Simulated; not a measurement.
# NHS (singlet): one geometry, many settings at distance N1–S2 = 2.919 Å

Aim: run NHS (singlet) at one geometry under a spread of methods and options, and see what each costs and gives.

The runs use an electronic-structure code, Gaussian basis; the settings change from run to run.

23 further runs of the same task are left out: 2 for a known fault of the program, 1 for a mislabelled method, 17 that didn't finish, 3 set aside as unsound or not needed.

## (1) The system

The geometry derives from a PBE0/def2-TZVP stationary point (not a proven minimum). One bond is set to the value named and the two fragments are kept rigid.

3 atoms, charge 0, spin multiplicity 1.

Atoms are counted from 1 here; the program's logs count them from 0.

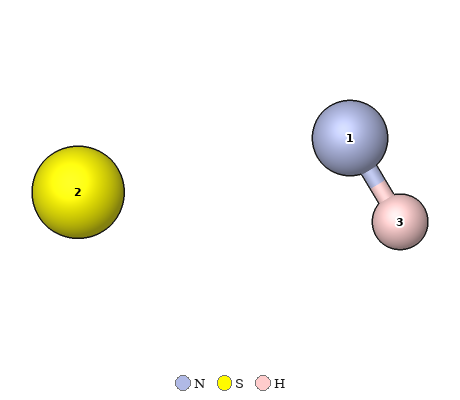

The geometry (nitrogen light blue, sulfur yellow, hydrogen pink); atoms are numbered from 1 in the order of the file.

## (2) BCCD on UHF/STO-3G

Input file in.yaml:

```yaml
crystal:
  periodic: [false, false, false]
  atoms:
    - {symbol: N, position_ang: [0.000000, -0.408441, 0.820541]}
    - {symbol: S, position_ang: [0.000000, -0.111566, -2.083323]}
    - {symbol: H, position_ang: [0.000000, 0.520008, 1.262781]}
basis:
  gaussian: {orbitals: STO-3G}
magnetization: {spin_polarized: true, initial_magnetization: 0}
correlation: {method: bccd, electrons: valence}
accuracy: high
```

Launch:

```sh
dft run in.yaml --threads 1 --pin off --events-out ev --progress --plain --max-ram 2393MiB
```

Standard output:

```text
Functional definition: HF
  name "HF"
  cite "Fock, Z. Phys. 61, 126 (1930) doi:10.1007/BF01340294"
  parent pbe
  exchange = exact_x
  correlation = 0
226 factors; integrals over basis functions are off by at most 2.4e-8 eV
mean field evaluation 1: about -12148.9257 eV, gradient 3.6e1 eV
mean field evaluation 2: about -12148.9337 eV, gradient 3.6e1 eV
mean field evaluation 4: about -12140.5446 eV, gradient 4.0e1 eV
mean field evaluation 8: about -12168.2245 eV, gradient 1.0e0 eV
mean field evaluation 16: about -12168.2444 eV, gradient 9.5e-9 eV
mean field evaluation 32: about -12172.0820 eV, gradient 2.4e-1 eV
mean field evaluation 64: about -12172.0804 eV, gradient 1.0e-1 eV
mean field evaluation 96: about -12174.1717 eV, gradient 4.0e-6 eV
mean field evaluation 128: about -12162.1731 eV, gradient 1.5e-7 eV
mean field evaluation 160: about -12174.1669 eV, gradient 2.8e-8 eV
mean field evaluation 192: about -12174.1717 eV, gradient 2.2e-2 eV
mean field evaluation 224: about -12174.0335 eV, gradient 6.3e-2 eV
mean field evaluation 256: about -12174.1766 eV, gradient 8.8e-5 eV
mean field evaluation 288: about -12174.1841 eV, gradient 1.4e-2 eV
mean field evaluation 320: about -12174.0336 eV, gradient 2.9e-3 eV
mean field evaluation 352: about -12172.0809 eV, gradient 4.7e-2 eV
mean field evaluation 384: about -12172.0812 eV, gradient 4.7e-3 eV
mean field evaluation 416: about -12171.9301 eV, gradient 6.3e-1 eV
mean field evaluation 448: about -12171.8891 eV, gradient 1.9e0 eV
mean field evaluation 480: about -12171.9016 eV, gradient 1.8e0 eV
mean field evaluation 512: about -12171.9642 eV, gradient 1.7e-4 eV
mean field evaluation 544: about -12171.9642 eV, gradient 1.2e-4 eV
mean field evaluation 576: about -12171.9305 eV, gradient 7.0e-2 eV
mean field evaluation 608: about -12174.0422 eV, gradient 5.2e-2 eV
mean field evaluation 640: about -12171.9452 eV, gradient 2.2e-1 eV
mean field evaluation 672: about -12170.1675 eV, gradient 2.0e-1 eV
mean field evaluation 704: about -12169.7894 eV, gradient 2.1e-1 eV
mean field evaluation 736: about -12169.0283 eV, gradient 8.0e-2 eV
mean field evaluation 768: about -12172.0775 eV, gradient 5.9e-3 eV
mean field evaluation 800: about -12168.4724 eV, gradient 2.9e-2 eV
mean field evaluation 832: about -12166.8993 eV, gradient 1.2e0 eV
mean field evaluation 864: about -12166.9997 eV, gradient 6.5e-1 eV
mean field evaluation 896: about -12170.3532 eV, gradient 2.8e-4 eV
mean field evaluation 928: about -12174.1716 eV, gradient 1.5e-2 eV
mean field evaluation 960: about -12174.0336 eV, gradient 9.1e-4 eV
mean field evaluation 992: about -12172.0738 eV, gradient 9.8e-2 eV
mean field evaluation 1024: about -12172.0784 eV, gradient 4.5e-1 eV
mean field evaluation 1056: about -12172.0659 eV, gradient 6.3e-2 eV
mean field evaluation 1088: about -12171.9514 eV, gradient 5.7e-2 eV
mean field evaluation 1120: about -12171.9500 eV, gradient 6.0e-2 eV
mean field evaluation 1152: about -12171.8953 eV, gradient 1.1e-1 eV
mean field evaluation 1184: about -12171.9339 eV, gradient 6.1e-3 eV
mean field evaluation 1216: about -12171.8955 eV, gradient 8.6e-3 eV
mean field -12174.17167870 eV, -447.3925572422 hartree, gradient 2.0e-8 eV, S^2 1.994648; 28 other end points of the search recorded, 0 dependent functions left out
determinant -12174.17167870 eV, -447.3925572422 hartree, with singles and doubles -12174.79421560 eV, -447.4154350513 hartree
determinant -12174.16685101 eV, -447.3923798281 hartree, with singles and doubles -12174.79013804 eV, -447.4152852037 hartree
determinant -12174.03360003 eV, -447.3874829447 hartree, with singles and doubles -12174.65070718 eV, -447.4101612141 hartree
determinant -12172.08121981 eV, -447.3157342949 hartree, with singles and doubles -12174.52330494 eV, -447.4054792684 hartree
determinant -12172.07756409 eV, -447.3155999499 hartree, with singles and doubles -12174.56063090 eV, -447.4068509722 hartree
determinant -12171.96421295 eV, -447.3114343722 hartree, with singles and doubles -12174.35323333 eV, -447.3992292518 hartree
determinant -12171.93378823 eV, -447.3103162845 hartree, with singles and doubles -12174.74981247 eV, -447.4138032663 hartree
determinant -12171.93138432 eV, -447.3102279422 hartree, with singles and doubles -12174.66256431 eV, -447.4105969557 hartree
determinant -12171.89549647 eV, -447.3089090882 hartree, with singles and doubles -12174.36099620 eV, -447.3995145321 hartree
determinant -12168.24444053 eV, -447.1747352573 hartree, with singles and doubles -12170.12340582 eV, -447.2437859579 hartree
determinant -12174.17167870 eV, -447.3925572422 hartree, with singles and doubles -12174.81240390 eV, -447.4161034591 hartree
determinant -12174.16685101 eV, -447.3923798281 hartree, with singles and doubles -12174.80917472 eV, -447.4159847890 hartree
determinant -12174.03360003 eV, -447.3874829447 hartree, with singles and doubles -12174.65167014 eV, -447.4101966025 hartree
determinant -12172.08121981 eV, -447.3157342949 hartree, with no singles and doubles
determinant -12172.07756409 eV, -447.3155999499 hartree, with no singles and doubles
determinant -12171.96421295 eV, -447.3114343722 hartree, with no singles and doubles
determinant -12171.93378823 eV, -447.3103162845 hartree, with singles and doubles -12175.05951158 eV, -447.4251844988 hartree
determinant -12171.93138432 eV, -447.3102279422 hartree, with singles and doubles -12174.64754142 eV, -447.4100448747 hartree
determinant -12171.89549647 eV, -447.3089090882 hartree, with no singles and doubles
determinant -12168.24444053 eV, -447.1747352573 hartree, with no singles and doubles
6 core orbitals not correlated: weight in the atoms' cores, before any rotation towards them, 1.000 or more for the frozen orbitals, at most 0.000 for the correlated occupied ones
reference -12174.17167870 eV, -447.3925572422 hartree; 6, 6 occupied and 3, 3 virtual orbitals, 226 factors
second order -0.38494836 eV of doubles, -0.00000000 eV of singles
cycle   1  -0.64258937 eV  change   -1.9e-3 eV  update   6.5e-3
cycle   2  -0.64080267 eV  change    1.8e-3 eV  update   2.4e-3
cycle   3  -0.64057472 eV  change    2.3e-4 eV  update   6.1e-4
cycle   4  -0.64059190 eV  change   -1.7e-5 eV  update   2.6e-4
cycle   5  -0.64062544 eV  change   -3.4e-5 eV  update   2.5e-4
cycle   6  -0.64069651 eV  change   -7.1e-5 eV  update   2.4e-4
cycle   7  -0.64077047 eV  change   -7.4e-5 eV  update   2.3e-4
cycle   8  -0.64078176 eV  change   -1.1e-5 eV  update   2.2e-4
cycle   9  -0.64086641 eV  change   -8.5e-5 eV  update   2.2e-4
cycle  10  -0.64109724 eV  change   -2.3e-4 eV  update   2.2e-4
cycle  11  -0.64144180 eV  change   -3.4e-4 eV  update   2.0e-4
cycle  12  -0.64187852 eV  change   -4.4e-4 eV  update   1.9e-4
cycle  13  -0.64214139 eV  change   -2.6e-4 eV  update   1.7e-4
cycle  14  -0.64268626 eV  change   -5.4e-4 eV  update   1.6e-4
cycle  15  -0.64301551 eV  change   -3.3e-4 eV  update   1.3e-4
cycle  16  -0.64357647 eV  change   -5.6e-4 eV  update   1.2e-4
cycle  17  -0.64390551 eV  change   -3.3e-4 eV  update   8.7e-5
cycle  18  -0.64425891 eV  change   -3.5e-4 eV  update   6.9e-5
cycle  19  -0.64433746 eV  change   -7.9e-5 eV  update   4.5e-5
cycle  20  -0.64437378 eV  change   -3.6e-5 eV  update   4.0e-5
cycle  21  -0.64442670 eV  change   -5.3e-5 eV  update   3.7e-5
cycle  22  -0.64446200 eV  change   -3.5e-5 eV  update   3.3e-5
cycle  23  -0.64450425 eV  change   -4.2e-5 eV  update   3.0e-5
cycle  24  -0.64452791 eV  change   -2.4e-5 eV  update   2.7e-5
cycle  25  -0.64454065 eV  change   -1.3e-5 eV  update   2.4e-5
cycle  26  -0.64454879 eV  change   -8.1e-6 eV  update   2.1e-5
cycle  27  -0.64456336 eV  change   -1.5e-5 eV  update   2.0e-5
cycle  28  -0.64457944 eV  change   -1.6e-5 eV  update   1.8e-5
cycle  29  -0.64458468 eV  change   -5.2e-6 eV  update   1.7e-5
cycle  30  -0.64458054 eV  change    4.1e-6 eV  update   1.5e-5
cycle  31  -0.64457090 eV  change    9.6e-6 eV  update   1.3e-5
cycle  32  -0.64455784 eV  change    1.3e-5 eV  update   1.2e-5
cycle  33  -0.64454800 eV  change    9.8e-6 eV  update   9.8e-6
cycle  34  -0.64454167 eV  change    6.3e-6 eV  update   8.4e-6
cycle  35  -0.64453563 eV  change    6.0e-6 eV  update   7.2e-6
cycle  36  -0.64453353 eV  change    2.1e-6 eV  update   6.0e-6
cycle  37  -0.64453242 eV  change    1.1e-6 eV  update   5.5e-6
cycle  38  -0.64453126 eV  change    1.2e-6 eV  update   5.1e-6
cycle  39  -0.64452924 eV  change    2.0e-6 eV  update   4.8e-6
cycle  40  -0.64452786 eV  change    1.4e-6 eV  update   4.5e-6
cycle  41  -0.64452552 eV  change    2.3e-6 eV  update   4.3e-6
cycle  42  -0.64452194 eV  change    3.6e-6 eV  update   4.1e-6
cycle  43  -0.64451814 eV  change    3.8e-6 eV  update   3.8e-6
cycle  44  -0.64451520 eV  change    2.9e-6 eV  update   3.7e-6
cycle  45  -0.64451259 eV  change    2.6e-6 eV  update   3.5e-6
cycle  46  -0.64451024 eV  change    2.3e-6 eV  update   3.4e-6
cycle  47  -0.64450638 eV  change    3.9e-6 eV  update   3.2e-6
cycle  48  -0.64450205 eV  change    4.3e-6 eV  update   3.1e-6
cycle  49  -0.64449827 eV  change    3.8e-6 eV  update   2.9e-6
cycle  50  -0.64449440 eV  change    3.9e-6 eV  update   2.7e-6
cycle  51  -0.64448783 eV  change    6.6e-6 eV  update   2.5e-6
cycle  52  -0.64448101 eV  change    6.8e-6 eV  update   2.1e-6
cycle  53  -0.64447732 eV  change    3.7e-6 eV  update   1.8e-6
cycle  54  -0.64447385 eV  change    3.5e-6 eV  update   1.7e-6
cycle  55  -0.64447115 eV  change    2.7e-6 eV  update   1.5e-6
cycle  56  -0.64446871 eV  change    2.4e-6 eV  update   1.3e-6
cycle  57  -0.64446608 eV  change    2.6e-6 eV  update   1.1e-6
cycle  58  -0.64446461 eV  change    1.5e-6 eV  update   8.7e-7
cycle  59  -0.64446396 eV  change    6.6e-7 eV  update   7.6e-7
cycle  60  -0.64446354 eV  change    4.2e-7 eV  update   6.8e-7
cycle  61  -0.64446309 eV  change    4.5e-7 eV  update   5.7e-7
cycle  62  -0.64446283 eV  change    2.6e-7 eV  update   4.7e-7
cycle  63  -0.64446273 eV  change    9.9e-8 eV  update   4.2e-7
cycle  64  -0.64446271 eV  change    2.2e-8 eV  update   3.9e-7
cycle  65  -0.64446270 eV  change    1.5e-8 eV  update   3.6e-7
cycle  66  -0.64446261 eV  change    8.4e-8 eV  update   3.3e-7
cycle  67  -0.64446250 eV  change    1.2e-7 eV  update   3.1e-7
cycle  68  -0.64446242 eV  change    7.3e-8 eV  update   2.8e-7
cycle  69  -0.64446241 eV  change    1.7e-8 eV  update   2.7e-7
cycle  70  -0.64446238 eV  change    2.5e-8 eV  update   2.5e-7
cycle  71  -0.64446235 eV  change    3.5e-8 eV  update   2.4e-7
cycle  72  -0.64446233 eV  change    2.0e-8 eV  update   2.2e-7
cycle  73  -0.64446236 eV  change   -3.5e-8 eV  update   2.1e-7
cycle  74  -0.64446244 eV  change   -7.8e-8 eV  update   1.9e-7
cycle  75  -0.64446251 eV  change   -6.6e-8 eV  update   1.7e-7
cycle  76  -0.64446255 eV  change   -4.3e-8 eV  update   1.5e-7
cycle  77  -0.64446259 eV  change   -3.7e-8 eV  update   1.3e-7
cycle  78  -0.64446262 eV  change   -3.4e-8 eV  update   1.2e-7
cycle  79  -0.64446265 eV  change   -3.2e-8 eV  update   1.1e-7
cycle  80  -0.64446268 eV  change   -3.0e-8 eV  update   1.1e-7
cycle  81  -0.64446271 eV  change   -2.4e-8 eV  update   1.0e-7
cycle  82  -0.64446274 eV  change   -2.9e-8 eV  update   1.0e-7
cycle  83  -0.64446278 eV  change   -4.1e-8 eV  update   9.7e-8
cycle  84  -0.64446281 eV  change   -3.9e-8 eV  update   9.4e-8
cycle  85  -0.64446286 eV  change   -4.4e-8 eV  update   9.3e-8
cycle  86  -0.64446292 eV  change   -5.9e-8 eV  update   9.0e-8
cycle  87  -0.64446297 eV  change   -5.5e-8 eV  update   8.7e-8
cycle  88  -0.64446303 eV  change   -5.8e-8 eV  update   8.5e-8
cycle  89  -0.64446310 eV  change   -7.4e-8 eV  update   8.3e-8
cycle  90  -0.64446321 eV  change   -1.1e-7 eV  update   7.9e-8
cycle  91  -0.64446332 eV  change   -1.1e-7 eV  update   7.5e-8
cycle  92  -0.64446348 eV  change   -1.5e-7 eV  update   7.0e-8
cycle  93  -0.64446363 eV  change   -1.6e-7 eV  update   6.3e-8
cycle  94  -0.64446375 eV  change   -1.2e-7 eV  update   5.7e-8
cycle  95  -0.64446386 eV  change   -1.1e-7 eV  update   5.2e-8
cycle  96  -0.64446398 eV  change   -1.2e-7 eV  update   4.7e-8
cycle  97  -0.64446407 eV  change   -8.3e-8 eV  update   4.0e-8
cycle  98  -0.64446414 eV  change   -6.9e-8 eV  update   3.6e-8
cycle  99  -0.64446420 eV  change   -6.1e-8 eV  update   3.2e-8
cycle 100  -0.64446425 eV  change   -4.8e-8 eV  update   2.7e-8
cycle 101  -0.64446427 eV  change   -2.8e-8 eV  update   2.4e-8
cycle 102  -0.64446430 eV  change   -2.4e-8 eV  update   2.1e-8
cycle 103  -0.64446431 eV  change   -1.7e-8 eV  update   1.9e-8
cycle 104  -0.64446432 eV  change   -8.2e-9 eV  update   1.7e-8
cycle 105  -0.64446433 eV  change   -5.8e-9 eV  update   1.5e-8
cycle 106  -0.64446433 eV  change   -5.7e-9 eV  update   1.4e-8
cycle 107  -0.64446434 eV  change   -4.5e-9 eV  update   1.3e-8
cycle 108  -0.64446434 eV  change   -4.2e-9 eV  update   1.2e-8
cycle 109  -0.64446435 eV  change   -3.3e-9 eV  update   1.1e-8
cycle 110  -0.64446435 eV  change   -2.8e-9 eV  update   1.0e-8
cycle 111  -0.64446435 eV  change   -2.5e-9 eV  update   9.4e-9
cycle 112  -0.64446435 eV  change   -2.7e-9 eV  update   8.8e-9
cycle 113  -0.64446436 eV  change   -2.0e-9 eV  update   7.9e-9
cycle 114  -0.64446436 eV  change   -1.1e-9 eV  update   7.2e-9
cycle 115  -0.64446436 eV  change   -1.2e-9 eV  update   6.7e-9
cycle 116  -0.64446436 eV  change   -1.7e-9 eV  update   6.1e-9
cycle 117  -0.64446436 eV  change   -1.5e-9 eV  update   5.4e-9
cycle 118  -0.64446436 eV  change  -9.2e-10 eV  update   4.8e-9
cycle 119  -0.64446436 eV  change  -3.2e-10 eV  update   4.3e-9
cycle 120  -0.64446436 eV  change  -3.6e-11 eV  update   4.0e-9
cycle 121  -0.64446436 eV  change   1.7e-10 eV  update   3.7e-9
cycle 122  -0.64446436 eV  change   4.1e-10 eV  update   3.5e-9
cycle 123  -0.64446436 eV  change   6.6e-10 eV  update   3.3e-9
cycle 124  -0.64446436 eV  change   6.5e-10 eV  update   3.2e-9
cycle 125  -0.64446436 eV  change   8.1e-10 eV  update   3.1e-9
cycle 126  -0.64446436 eV  change   8.7e-10 eV  update   3.0e-9
cycle 127  -0.64446436 eV  change   8.2e-10 eV  update   2.9e-9
cycle 128  -0.64446436 eV  change   9.4e-10 eV  update   2.8e-9
cycle 129  -0.64446436 eV  change   9.9e-10 eV  update   2.7e-9
cycle 130  -0.64446436 eV  change   8.2e-10 eV  update   2.7e-9
cycle 131  -0.64446435 eV  change    1.5e-9 eV  update   2.6e-9
cycle 132  -0.64446435 eV  change    2.6e-9 eV  update   2.6e-9
cycle 133  -0.64446435 eV  change    3.0e-9 eV  update   2.5e-9
cycle 134  -0.64446435 eV  change    3.4e-9 eV  update   2.4e-9
cycle 135  -0.64446434 eV  change    4.8e-9 eV  update   2.2e-9
cycle 136  -0.64446434 eV  change    5.5e-9 eV  update   2.1e-9
cycle 137  -0.64446433 eV  change    4.4e-9 eV  update   1.8e-9
cycle 138  -0.64446433 eV  change    4.3e-9 eV  update   1.7e-9
cycle 139  -0.64446432 eV  change    3.8e-9 eV  update   1.5e-9
cycle 140  -0.64446432 eV  change    2.5e-9 eV  update   1.3e-9
cycle 141  -0.64446432 eV  change    2.8e-9 eV  update   1.1e-9
cycle 142  -0.64446431 eV  change    2.5e-9 eV  update  9.5e-10
cycle 143  -0.64446431 eV  change    1.6e-9 eV  update  7.9e-10
cycle 144  -0.64446431 eV  change    1.1e-9 eV  update  6.8e-10
Total energy: -12174.81614301 eV, -447.4162408688 hartree
```

It took 3.4 s on 1 thread of Arm Neoverse V2, shared host.

From the report: ⟨S²⟩ of the determinant 1.995 (pure singlet: 0.00); correlation -0.6445 eV; largest double amplitude 0.23. The determinant is far from a pure spin state, so its energy mixes those of several spin states (harmless only where they are near-degenerate, as at dissociation).

(Continued in part 2 of 2.)
